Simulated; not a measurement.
# Al2O3 (R-3c): Fe_Al, q = 0, part 2 of 2

How does the lattice of Al2O3 (R-3c) respond to Fe_Al at charge 0, and which states lie at the filling edge? The model is a cell of 80 host atoms with 1 Al taken out and 1 Fe put in.

Plane-wave PAW DFT, PBEsol; relaxation and single points of a defect supercell.

So far: The structure; Geometry, PBEsol.

## 3. Single point on the relaxed structure

Level of this step: plane-wave PAW DFT, PBEsol; single point of a neutral defect supercell on the structure relaxed with PBEsol; PAW set soft_1.

The relaxed structure is kept and the sampling changed to a 2×2×2 shifted mesh. This run also reports how far each state near the gap is spread, and the spin density at the nuclei.

The sampling is now a 2×2×2 shifted mesh.

File q0_M5.point/input.yaml:

```yaml
crystal:
  checkpoint: "../q0_M5.relax.run"
  host: checkpoint
basis:
  ecutwfc: 420
  xc_grid: 2
hamiltonian:
  xc: pbesol
  pseudopotentials: { kind: paw, paw: { folder: soft_1 }, xc_functional: pbe }
kpoints:
  mp_grid: { grid: [2, 2, 2], shift: [0.5, 0.5, 0.5] }
magnetization:
  spin_polarized: true
  initial_magnetization: 5
  spin_locking: { lock_magnetization: hard }
scf:
  occupations: { method: fermi_dirac, width: 0.01 }
  max_iter: 80
output:
  forces: true
  eigenvalues: true
  charged_corrections:
    epsilon: [3.29, 3.29, 3.26]
    static_epsilon: [9.66, 9.66, 11.75]
    defect_position: [0.426023, 0.426023, 0.426023]
  eigenstates: { localisation: true }
  populations: true
  efg: {}
  band_densities: [{ bands: [v1, v1] }, { bands: [c1, c1] }]
  write_density: true
  write_potential: true
  volumetric_format: npy
checkpoint:
  read: "../q0_M5.relax.run"
  write: "../q0_M5.point.run"
  compress: false
  write_wavefunctions: false
  write_every: 100000
```

Command:

```bash
$ dft run input.yaml --threads 4 --pin off --max-ram 15073MiB --backend cpu --events-out ev --progress --plain --runs-dir out
```

Numbers of over 12 decimals in the logs are rounded to 6 here.

What it wrote:

```text
[...]
crystal.checkpoint: the structure is that of <dir>, a `relax` run, at its step 5: its result, under pbesol at a charge of 0 e; 80 atoms read, 1 with a starting moment; crystal.structure_sha256 for this input is
[...]
Crystal: 80 atoms, lattice volume = 684.717 Å³
Basis set: ecut = 420 eV, 13355 PW (Γ), exchange–correlation on 144×144×144 points (8 copies of the dense FFT grid, shifted against one another)
Bands: 281, of which v1, the nominal top of the filled ones, is band 199 counted from 1 (198 counted from 0)
Symmetry: 1 space group operations
[...]
k-points: 4 of 8 (time reversal used)
[...]
Starting moments: Σ|m| = 5 μB on 1 of 80 sites; this step starts from the density that it was given
[...]
SCF iter   7: F=-47750.202000 eV  HF=-47750.202000 eV  |F-HF|=5.20e-9  |Δ(HF+E_count)|=   1.91e-9  Δρ=7.76e-7 (↑7.23e-7 ↓7.76e-7)  dr2=1.43e-8  dr2_m=1.73e-10  M=5.000 μB ∫|m|=5.035 μB  ethr=2.52e-11  ⟨swp⟩=13.8  Hψ=13648  notcnv=0
SCF 1 converged in 7 iterations: F = -47750.202000 eV  dr2 = 1.43e-8
[...]
SCF converged after 7 iterations
Stability checked in part: among states of this total moment the steps that led to this state did not find it unstable. No probe was made; neither looks for a lower state of another moment (fixed_total_moment; see scf.lower_state_search)
Magnetization: 5.0000 μB (201.0000 up, 196.0000 down)
Absolute magnetization: 5.0357 μB (∫|ρ↑−ρ↓|, with the PAW one-centre terms)
[...]
Per-site moments (μB) at R_I (Å): [(-6.581598532967977e-5, 0.772504), (3.688242, 0.786728), (6.200182699148746e-5, 0.767193), [... 77 left out ...]
Free energy (F): -47750.202000 eV
[...]
Internal energy: -47750.202000 eV  (E = F + TS)
E sigma→0 (E₀):  -47750.202000 eV
Fermi energy:    9.477681 (↑ 11.495924, ↓ 8.801234) eV
[...]
--- Forces (eV/Å), atoms counted from 1 ---
  atom   1  Al    -0.00078139    -0.00097004    -0.00486535
  atom   2  Fe    -0.00014734     0.00062468    -0.00155488
  [... 15 atoms left out ...]
  atom  18  O     -0.00541206     0.01067437     0.01257185
  [... 1 atom left out ...]
  atom  20  O     -0.00145998     0.00782660    -0.00925462
  [... 4 atoms left out ...]
  atom  25  O      0.01208738    -0.00026653     0.01203135
  atom  26  O      0.00651369    -0.00222254    -0.01244253
  [... 6 atoms left out ...]
  atom  33  Al     0.00601673    -0.00383979     0.00897264
  [... 13 atoms left out ...]
  atom  47  O     -0.00618042    -0.01038366     0.01196033
  [... 1 atom left out ...]
  atom  49  O     -0.00617078    -0.00621377    -0.01176253
  [... 13 atoms left out ...]
  atom  63  Al    -0.00441591    -0.00350414     0.00808351
  [... 17 atoms left out ...]
  max |Σ_I F_I| component: 4.10e-6 eV/Å
--- PAW observables at the nuclei: V_zz in 10²¹ V/m², potentials from the cell's mean, atoms counted from 1 ---
  atom   1  Al V_zz =    +0.522713   η = 0.0014   by run symmetry: allowed
            electrostatic potential = -1231.635583 V   contact ρ = 10081.636439 e/Å³   contact ρ_s (e/Å³): all electrons +0.001266, valence +0.001476
  atom   2  Fe V_zz =    +3.011392   η = 0.0022   by run symmetry: allowed
[...]
atom  18  O  V_zz =    -3.833475   η = 0.4188   by run symmetry: allowed
[...]
atom  20  O  V_zz =    -3.356621   η = 0.5710   by run symmetry: allowed
[...]
atom  25  O  V_zz =    -3.833346   η = 0.4185   by run symmetry: allowed
[...]
atom  26  O  V_zz =    -3.356507   η = 0.5710   by run symmetry: allowed
[...]
atom  33  Al V_zz =    +0.536457   η = 0.3077   by run symmetry: allowed
[...]
atom  47  O  V_zz =    -3.832936   η = 0.4194   by run symmetry: allowed
[...]
atom  49  O  V_zz =    -3.355934   η = 0.5707   by run symmetry: allowed
[...]
atom  63  Al V_zz =    +0.535919   η = 0.3113   by run symmetry: allowed
[...]
--- Band table (eV; the first three rows and the last of 8) ---
[...]
[... further k-points left out ...]
--- Löwdin populations: 80 sites ---
  site symbol       q [e]    m [muB]
     0     Al      1.7828     0.0005
     1     Fe     14.3676     3.9760
  [... 15 atoms left out ...]
    17      O      6.7970     0.1124
  [... 1 atom left out ...]
    19      O      6.7823     0.1901
  [... 4 atoms left out ...]
    24      O      6.7970     0.1123
    25      O      6.7824     0.1901
  [... 6 atoms left out ...]
    32     Al      1.7721    -0.0001
  [... 13 atoms left out ...]
    46      O      6.7970     0.1124
  [... 1 atom left out ...]
    48      O      6.7823     0.1901
  [... 13 atoms left out ...]
    62     Al      1.7721    -0.0001
  [... 17 atoms left out ...]
  spilling = 0.007756 (of n_electrons = 397.000000)
--- Band densities, each state counted as filled ---
  window                                       electrons  max residual (eV)  cut levels
  bands: [v1, v1]                    1.000000 + 1.000000             2.6e-4           0
  bands: [c1, c1]                    1.000000 + 1.000000             2.4e-4           0
```

The job ended after 2.4 min (4 threads of Arm Neoverse V1, shared host; peak memory 4.1 GiB; 9.2 min of CPU time).

The column dr2 measures how far the density is from self-consistency, as an energy; F and HF (Harris–Foulkes) agree once it is small.

Under PBEsol at a 2×2×2 shifted mesh the largest force component on this structure is 0.01 eV/Å.

States next to the filling edge at the first k-point, on the run's own zero (eigenstates.tsv). The participation number counts the atoms that a state is spread over, of 80; bands count from 0.

```
spin  band  energy (eV)  occupation  participation  largest share on  share
down   190        7.388        1.00           32.9               O58   0.06
down   191        7.409        1.00           46.3               O39   0.04
down   192        7.445        1.00           25.1               O18   0.09
down   193        7.465        1.00           42.8               O25   0.04
down   194        7.616        1.00           48.1               O25   0.03
down   195        7.625        1.00           48.1               O18   0.04
down   196        9.991        0.00            1.5               Fe2   0.82
down   197        9.999        0.00            1.5               Fe2   0.82
down   198       10.052        0.00            1.5               Fe2   0.81
down   199       11.647        0.00            2.0               Fe2   0.70
down   200       11.655        0.00            2.0               Fe2   0.70
  up   195        7.431        1.00           28.9               O18   0.06
  up   196        7.432        1.00           46.8               O28   0.03
  up   197        7.590        1.00           49.3               O40   0.03
  up   198        7.597        1.00           51.5               O15   0.03
  up   199        8.947        1.00            4.8               Fe2   0.41
  up   200        8.975        1.00            5.0               Fe2   0.40
  up   201       14.011        0.00           79.5               O38   0.01
  up   202       15.490        0.00           78.8               O38   0.02
  up   203       16.551        0.00           75.8               O38   0.02
  up   204       16.640        0.00           75.5               Fe2   0.02
  up   205       16.775        0.00           74.7              Al42   0.02
```

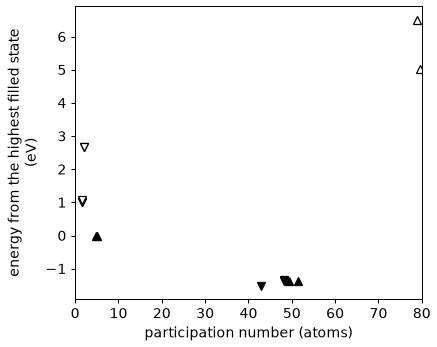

States next to the filling edge at the first k-point: energy against spread. Filled marks are occupied, open marks empty; triangles up and down are the spins.

Under PBEsol at the first k-point of a 2×2×2 shifted mesh, the highest filled state is spin up, spread over 5 of 80 atoms, and the lowest empty one, 1.02 eV above it, is spin down, spread over 1 of 80 atoms.

Löwdin populations of the atoms near the centre, and their excess over far atoms of the same element, which can also hold differences between inequivalent host sites (the log counts sites from 0):

```
atom  distance from the centre (Å)  electrons  excess
 Fe2                          0.09     14.368       -
 O20                          1.94      6.782   0.008
 O26                          1.95      6.782   0.008
 O49                          1.95      6.782   0.008
 O25                          2.03      6.797   0.023
 O18                          2.04      6.797   0.023
 O47                          2.04      6.797   0.023
 Al1                          2.64      1.783   0.037
```

The largest moments in the atoms' spheres: Fe2 3.69, O20 0.14, O49 0.14, O26 0.14, O18 0.09, O47 0.09 μB.

Contact couplings A = (2/3) μ0 ge μB gN μN ρs / (2S h), for each element's most abundant magnetic isotope:

```
atom  isotope  distance from the centre (Å)  contact spin density (e/Å³)  A (MHz)
 Fe2     57Fe                          0.09                        -4.25    -18.3
 O26      17O                          1.95                        0.589    -10.6
 O49      17O                          1.95                        0.589    -10.6
 O20      17O                          1.94                        0.589    -10.6
 O18      17O                          2.04                        0.535     -9.6
 O25      17O                          2.03                        0.535     -9.6
 O47      17O                          2.04                        0.535     -9.6
Al54     27Al                          3.53                       0.0490      1.7
Al64     27Al                          3.53                       0.0490      1.7
Al34     27Al                          3.52                       0.0490      1.7
```

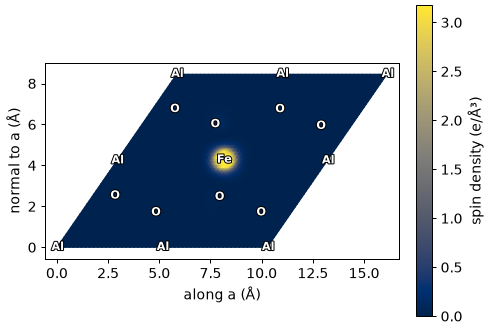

Spin density in the ac plane at fractional y = 0.426, through the centre, with atoms of Fe and O and Al within 0.45 Å of it.

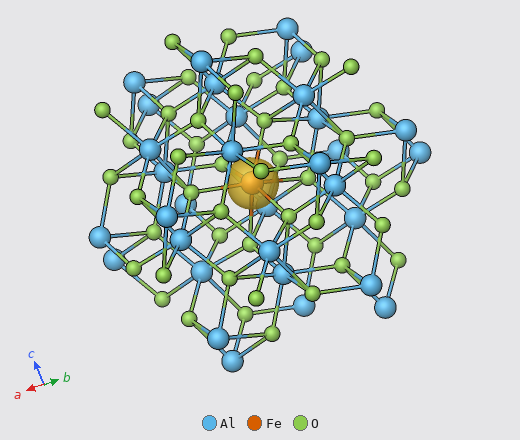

Surface of spin density = 0.34 e/Å³, which holds about 70 % of the integral of its size. Atoms within 5.5 Å of the centre are drawn.

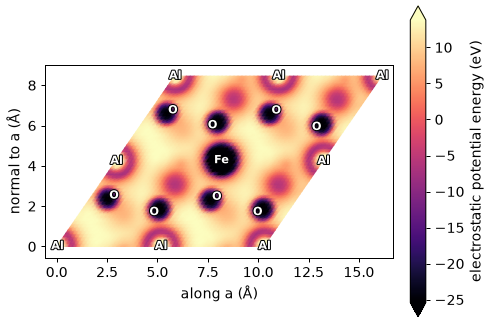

Electrostatic potential energy in the ac plane at fractional y = 0.426, through the centre, with atoms of Fe and O and Al within 0.45 Å of it. With pseudopotentials it is smooth inside the atoms' cores, unlike the true potential.

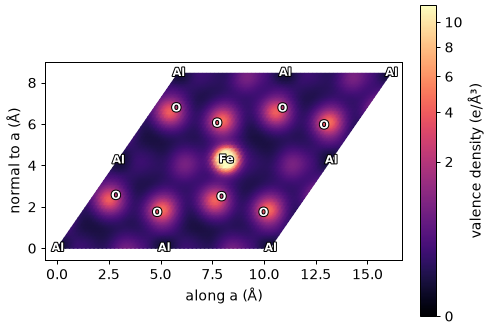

Valence density in the ac plane at fractional y = 0.426, through the centre, with atoms of Fe and O and Al within 0.45 Å of it. It is the smooth field of the valence electrons, not physical close to the nuclei. The colour scale is stretched toward low values.

## 4. Summary of results

| Property | Result |
| --- | --- |
| charge | 0 |
| total moment | 5.00 μB, locked in the input |
| energy over the lowest state of this charge, uncorrected | 0.03 eV |
| energy gained in the first finished relaxation of this state as set up | 2.74 eV, from the randomly displaced start |
| largest displacement from the ideal sites | 0.09 Å |
| neighbours of Fe2 | O 1.91, O 1.91, O 1.91, O 2.10, O 2.10, O 2.10 Å |
| move of Fe2 off its site | 0.09 Å |
| highest filled state at the first k-point | spin up, spread over 5 of 80 atoms |
| lowest empty state at the first k-point | 1.02 eV above it, spin down, spread over 1 of 80 atoms |
| largest moment in an atom's sphere | 3.69 μB on Fe2 |
| largest contact hyperfine coupling | -18.3 MHz (57Fe, Fe2) |

At charge 0 the cell relaxes by 2.74 eV from its start (a figure that depends in part on that start) in its first finished relaxation; after the last one (PBEsol) atoms stand up to 0.09 Å from the ideal sites; at the first k-point the highest filled state is spread over 5 of 80 atoms and the lowest empty one lies 1.02 eV above it. place-levels (PBEsol) holds charge 0 at 1 μB (lowest), 5 μB (0.03 eV over the lowest) and 3 μB (0.38 eV over the lowest), and puts (+1/0) at 1.63 eV and (0/−1) at 3.45 eV above the valence top, with a gap of 6.04 eV. Another run of this charge, with another spin or start, lies 0.03 eV lower under PBEsol at a 2×2×2 shifted mesh, a margin that sampling or further relaxation can turn. The energy fell by 2.741 eV from the randomly displaced start; against the sites as typed, Fe2 ends farthest off, by 0.09 Å, once the mean shift is taken out. Limits: PBEsol makes the gap too small and tends to spread out bound carriers.

[Logs are printed without paths, hosts, clocks, repeated set-up lines and the standing remarks that a program may print on its own settings, such as how far it seeks lower states.]

[Hosts, paths, dates, database ids (printed as entryN), source tags and the programs' standing remarks are cut or masked in the printed files.]

[A defect's name tells the site on which it was built; relaxed atoms can leave that site.]

[For some hosts the program warned that the k-mesh of the response run may be too coarse for force constants and the static dielectric constant; such warnings are not shown here.]
